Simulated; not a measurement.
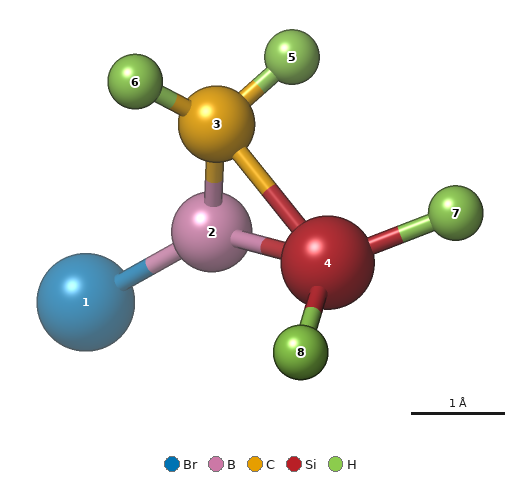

The input geometry (ball-and-stick view, seen at a tilt; atoms are numbered from 1 in the order of the input).

**Molecular dynamics of CH$_{4}$BBrSi (part 1 of 2)**

System: CH$_{4}$BBrSi, SMILES BrB1C[SiH2]1.
Method: RKS r2SCAN-d4/def2-SVP.

The geometry comes from this level: PBE0-D4/def2-TZVP. Figures and captions count atoms from 1; the log counts them from 0 in places.

**Input**
```yaml
crystal:
  periodic: [false, false, false]
  atoms:
    - {symbol: Br, position_ang: [-2.640960, 1.173450, -0.154261]}
    - {symbol: B, position_ang: [-0.890828, 0.501026, -0.354544]}
    - {symbol: C, position_ang: [0.419897, 0.759426, 0.345196]}
    - {symbol: Si, position_ang: [0.197361, -1.082612, -0.303531]}
    - {symbol: H, position_ang: [1.291580, 0.964428, -0.283831]}
    - {symbol: H, position_ang: [0.510840, 1.230176, 1.321418]}
    - {symbol: H, position_ang: [1.323923, -1.378957, -1.215826]}
    - {symbol: H, position_ang: [-0.119612, -2.224039, 0.589579]}
basis:
  gaussian: {orbitals: def2-SVP}
hamiltonian: {xc: {name: r2SCAN}, dispersion: d4}
md: {timestep: 1 fs, n_steps: 30, ensemble: nvt_nose_hoover, temperature: 1000, initial_velocities: maxwell_boltzmann, seed: 174}
```

Launch command:
```bash
dft run in.yaml --threads 2 --pin off --events-out ev --progress --plain --max-ram 4352MiB
```

**What the program printed**
```
Functional definition: r2SCAN
  name "r2SCAN"
  cite "Furness, Kaplan, Ning, Perdew & Sun, J. Phys. Chem. Lett. 11, 8208 (2020) doi:10.1021/acs.jpclett.0c02405"
  cite "Furness, Kaplan, Ning, Perdew & Sun, J. Phys. Chem. Lett. 11, 9248 (2020) doi:10.1021/acs.jpclett.0c03077"
  parent r2scan
  parameter k0 = 0.174
  parameter k1 = 0.065
  parameter a1 = 4.9479
  exchange = r2scan_x(k0 = k0, k1 = k1, a1 = a1)
  correlation = r2scan_c
1085 factors; their error is unknown
mean field evaluation 1: about -79679.2835 eV, gradient 5.5e1 eV
mean field evaluation 2: about -79660.3840 eV, gradient 9.0e1 eV
mean field evaluation 4: about -79687.2946 eV, gradient 6.4e0 eV
mean field evaluation 8: about -79687.4533 eV, gradient 1.4e-1 eV
mean field evaluation 16: about -79687.3543 eV, gradient 1.7e-4 eV
mean field -79687.35432886 eV, -2928.4562575568 hartree, gradient 3.9e-5 eV, S^2 0.000000; 0 other end points of the search recorded, 0 dependent functions left out
the calculation of the forces begins
reference -79687.35433778 eV, -2928.4562578847 hartree; 32, 32 occupied and 66, 66 virtual orbitals, 1085 factors
md step     0: t =     0.00 fs  T =  1000.0 K  F+E_penalty+E_count = -79687.39668567 eV  E_kin = 0.775560 eV  conserved = -79686.62112568 eV  (28 SCF iters)
these checks for a lower state are left out or cut short: starts, cluster_reference, orbital_swaps, neighbouring_geometries, increment
1085 factors; their error is unknown
mean field -79687.30942892 eV, -2928.4546075146 hartree, gradient 2.4e-5 eV, S^2 0.000000; 0 other end points of the search recorded, 0 dependent functions left out
the calculation of the forces begins
reference -79687.30943788 eV, -2928.4546078439 hartree; 32, 32 occupied and 66, 66 virtual orbitals, 1085 factors
md step     1: t =     1.00 fs  T =   948.1 K  F+E_penalty+E_count = -79687.35180130 eV  E_kin = 0.735272 eV  conserved = -79686.61652997 eV  (30 SCF iters, 3 dispersion substeps)
[... from here on the SCF iterations and repeated set-up lines of each step are left out, up to the last step ...]
md step     2: t =     2.00 fs  T =   775.6 K  F+E_penalty+E_count = -79687.21127176 eV  E_kin = 0.601540 eV  conserved = -79686.60974182 eV  (30 SCF iters, 3 dispersion substeps)
md step     3: t =     3.00 fs  T =   608.1 K  F+E_penalty+E_count = -79687.07700049 eV  E_kin = 0.471609 eV  conserved = -79686.60543286 eV  (31 SCF iters, 3 dispersion substeps)
md step     4: t =     4.00 fs  T =   531.4 K  F+E_penalty+E_count = -79687.01701915 eV  E_kin = 0.412108 eV  conserved = -79686.60501215 eV  (31 SCF iters, 3 dispersion substeps)
md step     5: t =     5.00 fs  T =   552.9 K  F+E_penalty+E_count = -79687.03748037 eV  E_kin = 0.428781 eV  conserved = -79686.60889567 eV  (31 SCF iters, 3 dispersion substeps)
md step     6: t =     6.00 fs  T =   597.6 K  F+E_penalty+E_count = -79687.07833632 eV  E_kin = 0.463495 eV  conserved = -79686.61517852 eV  (31 SCF iters, 3 dispersion substeps)
md step     7: t =     7.00 fs  T =   563.7 K  F+E_penalty+E_count = -79687.05265485 eV  E_kin = 0.437189 eV  conserved = -79686.61598275 eV  (30 SCF iters, 3 dispersion substeps)
md step     8: t =     8.00 fs  T =   460.9 K  F+E_penalty+E_count = -79686.96348656 eV  E_kin = 0.357443 eV  conserved = -79686.60675300 eV  (30 SCF iters, 3 dispersion substeps)
md step     9: t =     9.00 fs  T =   430.3 K  F+E_penalty+E_count = -79686.93867470 eV  E_kin = 0.333711 eV  conserved = -79686.60587812 eV  (30 SCF iters, 3 dispersion substeps)
md step    10: t =    10.00 fs  T =   486.7 K  F+E_penalty+E_count = -79686.99146201 eV  E_kin = 0.377433 eV  conserved = -79686.61519558 eV  (30 SCF iters, 3 dispersion substeps)
md step    11: t =    11.00 fs  T =   494.5 K  F+E_penalty+E_count = -79686.99765508 eV  E_kin = 0.383512 eV  conserved = -79686.61561807 eV  (30 SCF iters, 3 dispersion substeps)
md step    12: t =    12.00 fs  T =   426.3 K  F+E_penalty+E_count = -79686.93865168 eV  E_kin = 0.330654 eV  conserved = -79686.60979877 eV  (30 SCF iters, 3 dispersion substeps)
md step    13: t =    13.00 fs  T =   371.5 K  F+E_penalty+E_count = -79686.89223576 eV  E_kin = 0.288133 eV  conserved = -79686.60622251 eV  (30 SCF iters, 3 dispersion substeps)
md step    14: t =    14.00 fs  T =   397.9 K  F+E_penalty+E_count = -79686.91281233 eV  E_kin = 0.308592 eV  conserved = -79686.60668532 eV  (30 SCF iters, 3 dispersion substeps)
md step    15: t =    15.00 fs  T =   499.8 K  F+E_penalty+E_count = -79686.99446910 eV  E_kin = 0.387622 eV  conserved = -79686.60975734 eV  (30 SCF iters, 3 dispersion substeps)
md step    16: t =    16.00 fs  T =   613.1 K  F+E_penalty+E_count = -79687.08682466 eV  E_kin = 0.475504 eV  conserved = -79686.61482679 eV  (30 SCF iters, 3 dispersion substeps)
md step    17: t =    17.00 fs  T =   639.1 K  F+E_penalty+E_count = -79687.11078638 eV  E_kin = 0.495640 eV  conserved = -79686.61936064 eV  (30 SCF iters, 3 dispersion substeps)
md step    18: t =    18.00 fs  T =   516.6 K  F+E_penalty+E_count = -79687.01044273 eV  E_kin = 0.400670 eV  conserved = -79686.61467564 eV  (30 SCF iters, 3 dispersion substeps)
md step    19: t =    19.00 fs  T =   352.9 K  F+E_penalty+E_count = -79686.87066892 eV  E_kin = 0.273706 eV  conserved = -79686.60241699 eV  (30 SCF iters, 3 dispersion substeps)
md step    20: t =    20.00 fs  T =   336.8 K  F+E_penalty+E_count = -79686.86045491 eV  E_kin = 0.261227 eV  conserved = -79686.60515406 eV  (30 SCF iters, 3 dispersion substeps)
md step    21: t =    21.00 fs  T =   437.1 K  F+E_penalty+E_count = -79686.94749726 eV  E_kin = 0.338981 eV  conserved = -79686.61501426 eV  (30 SCF iters, 3 dispersion substeps)
md step    22: t =    22.00 fs  T =   487.5 K  F+E_penalty+E_count = -79686.98681841 eV  E_kin = 0.378080 eV  conserved = -79686.61596034 eV  (30 SCF iters, 3 dispersion substeps)
md step    23: t =    23.00 fs  T =   441.3 K  F+E_penalty+E_count = -79686.94659295 eV  E_kin = 0.342268 eV  conserved = -79686.61231315 eV  (31 SCF iters, 3 dispersion substeps)
md step    24: t =    24.00 fs  T =   354.9 K  F+E_penalty+E_count = -79686.87552318 eV  E_kin = 0.275223 eV  conserved = -79686.60898007 eV  (31 SCF iters, 3 dispersion substeps)
md step    25: t =    25.00 fs  T =   295.0 K  F+E_penalty+E_count = -79686.82669180 eV  E_kin = 0.228795 eV  conserved = -79686.60717543 eV  (31 SCF iters, 3 dispersion substeps)
md step    26: t =    26.00 fs  T =   299.9 K  F+E_penalty+E_count = -79686.83027576 eV  E_kin = 0.232556 eV  conserved = -79686.60758086 eV  (31 SCF iters, 3 dispersion substeps)
md step    27: t =    27.00 fs  T =   359.2 K  F+E_penalty+E_count = -79686.87935178 eV  E_kin = 0.278555 eV  conserved = -79686.61134052 eV  (31 SCF iters, 3 dispersion substeps)
md step    28: t =    28.00 fs  T =   407.2 K  F+E_penalty+E_count = -79686.91960730 eV  E_kin = 0.315794 eV  conserved = -79686.61519170 eV  (31 SCF iters, 3 dispersion substeps)
md step    29: t =    29.00 fs  T =   397.7 K  F+E_penalty+E_count = -79686.90691230 eV  E_kin = 0.308436 eV  conserved = -79686.61076928 eV  (31 SCF iters, 3 dispersion substeps)
these checks for a lower state are left out or cut short: starts, cluster_reference, orbital_swaps, neighbouring_geometries, increment
1085 factors; their error is unknown
mean field -79686.86496943 eV, -2928.4382739296 hartree, gradient 6.6e-6 eV, S^2 0.000000; 0 other end points of the search recorded, 0 dependent functions left out
the calculation of the forces begins
reference -79686.86497837 eV, -2928.4382742581 hartree; 32, 32 occupied and 66, 66 virtual orbitals, 1085 factors
1085 factors; their error is unknown
mean field evaluation 256: about -79686.9407 eV, gradient 2.6e0 eV
mean field -79686.86496943 eV, -2928.4382739296 hartree, gradient 7.4e-6 eV, S^2 0.000000; 1 other end points of the search recorded, 0 dependent functions left out
the calculation of the forces begins
reference -79686.86497837 eV, -2928.4382742581 hartree; 32, 32 occupied and 66, 66 virtual orbitals, 1085 factors
md step    30: t =    30.00 fs  T =   405.8 K  F+E_penalty+E_count = -79686.90724652 eV  E_kin = 0.314696 eV  conserved = -79686.60579706 eV  (29 SCF iters, 3 dispersion substeps)
```

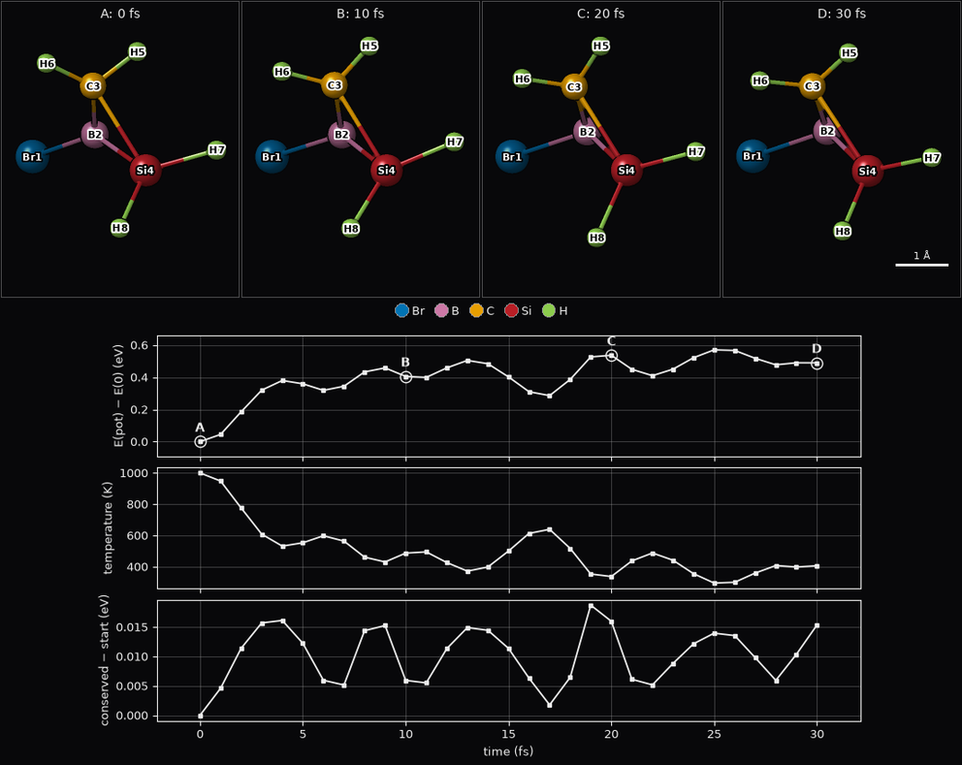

Frames of the molecular dynamics (ball-and-stick, seen at a tilt) above the curves, on which the letters mark them. The trajectory kept here has 31 frames over 30 fs. The temperature starts at 1000 K, ranges from 295 to 1000 K and averages 428 K over the second half. The potential energy ends 0.489 eV above its first value. The conserved quantity stays within 0.019 eV. After an unweighted best fit of the last frame on the first, the root-mean-square displacement is 0.19 Å.

```
Total energy: -79686.90725546 eV, -2928.4398279123 hartree
Atom 0 at    -2.641158     1.178211    -0.131881 Å, force     0.739955    -0.389089    -0.577608 eV/Å
Atom 1 at    -0.840393     0.543981    -0.597330 Å, force    -0.286034    -0.441330     1.101059 eV/Å
Atom 2 at     0.343209     0.799559     0.333143 Å, force    -3.115286    -1.564872    -0.190174 eV/Å
Atom 3 at     0.222646    -1.113455    -0.288763 Å, force    -0.535959     0.624567    -0.510395 eV/Å
Atom 4 at     1.285268     0.941147    -0.033419 Å, force     3.196133     0.724447    -0.939887 eV/Å
Atom 5 at     0.106752     1.094820     1.331795 Å, force     0.198804     0.732829     1.004012 eV/Å
Atom 6 at     1.467951    -1.648902    -0.870513 Å, force     0.391300     0.471711    -0.375640 eV/Å
Atom 7 at    -0.169156    -2.252397     0.545250 Å, force    -0.588914    -0.158263     0.488632 eV/Å
Dipole moment:     0.345801    -0.073446     0.097160 e Å
```

**Trajectory as extended XYZ (Å, eV, eV/Å), 25 of the 31 frames kept, from step=0 to step=30**
```
8
Properties=species:S:1:pos:R:3:forces:R:3 step=0 time_fs=0.0 energy=-79687.39669 temperature=1000.0
Br   -2.6410    1.1735   -0.1543   -0.1579   0.0614   0.0143
B    -0.8908    0.5010   -0.3545   -0.1580   0.0845  -0.1144
C     0.4199    0.7594    0.3452   -0.0545  -0.0636  -0.0454
Si    0.1974   -1.0826   -0.3035   -0.0046  -0.2255  -0.0841
H     1.2916    0.9644   -0.2838    0.2344   0.0987  -0.1580
H     0.5108    1.2302    1.3214    0.0495   0.1781   0.3612
H     1.3239   -1.3790   -1.2158    0.1158  -0.0307  -0.0687
H    -0.1196   -2.2240    0.5896   -0.0247  -0.1028   0.0951
8
Properties=species:S:1:pos:R:3:forces:R:3 step=1 time_fs=1.0 energy=-79687.35180 temperature=948.1
Br   -2.6420    1.1740   -0.1530   -0.1216   0.0507  -0.0059
B    -0.8936    0.4996   -0.3711    0.2272   0.0901   0.0262
C     0.4246    0.7561    0.3481    0.7612   0.4345  -0.6310
Si    0.2002   -1.0837   -0.3032   -0.1665  -0.5611   0.2634
H     1.3492    0.9728   -0.2965   -1.0733  -0.1506   0.7999
H     0.4648    1.2458    1.3365    0.1578  -0.0813  -0.1439
H     1.3402   -1.3522   -1.2204   -0.0163  -0.1294   0.0675
H    -0.1699   -2.2335    0.6263    0.2315   0.3472  -0.3762
8
Properties=species:S:1:pos:R:3:forces:R:3 step=2 time_fs=2.0 energy=-79687.21127 temperature=775.6
Br   -2.6431    1.1745   -0.1517   -0.0798   0.0382  -0.0283
B    -0.8962    0.4982   -0.3877    0.5710   0.0901   0.1752
C     0.4298    0.7532    0.3504    1.0523   0.8084  -0.8239
Si    0.2030   -1.0850   -0.3028   -0.3142  -0.7578   0.5144
H     1.3965    0.9798   -0.3016   -1.8413  -0.2782   1.3302
H     0.4203    1.2606    1.3501    0.2918  -0.3406  -0.6200
H     1.3564   -1.3266   -1.2244   -0.1435  -0.2188   0.1911
H    -0.2180   -2.2397    0.6595    0.4637   0.6586  -0.7388
8
Properties=species:S:1:pos:R:3:forces:R:3 step=4 time_fs=4.0 energy=-79687.01702 temperature=531.4
Br   -2.6452    1.1757   -0.1492    0.0310   0.0020  -0.0817
B    -0.8996    0.4958   -0.4202    1.1111   0.0821   0.4929
C     0.4428    0.7495    0.3531    0.4613   1.0291  -0.8297
Si    0.2082   -1.0883   -0.3013   -0.5766  -0.7519   0.7496
H     1.4353    0.9854   -0.2716   -2.0496  -0.2604   1.4399
H     0.3410    1.2786    1.3567    0.5452  -0.6136  -1.0158
H     1.3836   -1.2825   -1.2259   -0.3098  -0.3597   0.3487
H    -0.2991   -2.2315    0.7022    0.7873   0.8725  -1.1039
8
Properties=species:S:1:pos:R:3:forces:R:3 step=5 time_fs=5.0 energy=-79687.03748 temperature=552.9
Br   -2.6463    1.1762   -0.1480    0.1033  -0.0233  -0.1126
B    -0.9000    0.4947   -0.4359    1.2984   0.0793   0.6471
C     0.4501    0.7488    0.3534   -0.3455   0.8313  -0.7596
Si    0.2106   -1.0904   -0.3002   -0.6958  -0.5901   0.7628
H     1.4248    0.9842   -0.2356   -1.5030  -0.1210   1.0774
H     0.3087    1.2791    1.3458    0.6042  -0.5772  -0.8616
H     1.3930   -1.2653   -1.2220   -0.3290  -0.4097   0.3705
H    -0.3289   -2.2151    0.7084    0.8674   0.8107  -1.1240
8
Properties=species:S:1:pos:R:3:forces:R:3 step=6 time_fs=6.0 energy=-79687.07834 temperature=597.6
Br   -2.6473    1.1768   -0.1468    0.1878  -0.0535  -0.1458
B    -0.8991    0.4936   -0.4510    1.4267   0.0834   0.7860
C     0.4570    0.7488    0.3532   -1.6068   0.3832  -0.5744
Si    0.2126   -1.0926   -0.2988   -0.7941  -0.3361   0.7092
H     1.3999    0.9819   -0.1892   -0.3792   0.1440   0.3879
H     0.2821    1.2742    1.3267    0.5831  -0.4205  -0.4765
H     1.3993   -1.2521   -1.2145   -0.3024  -0.4477   0.3529
H    -0.3505   -2.1909    0.7037    0.8850   0.6472  -1.0393
```

The run behind this (8 atoms in its input) took 81 s of wall time on 2 threads of Arm Neoverse V2. The host was shared with other jobs. The program was a development build.
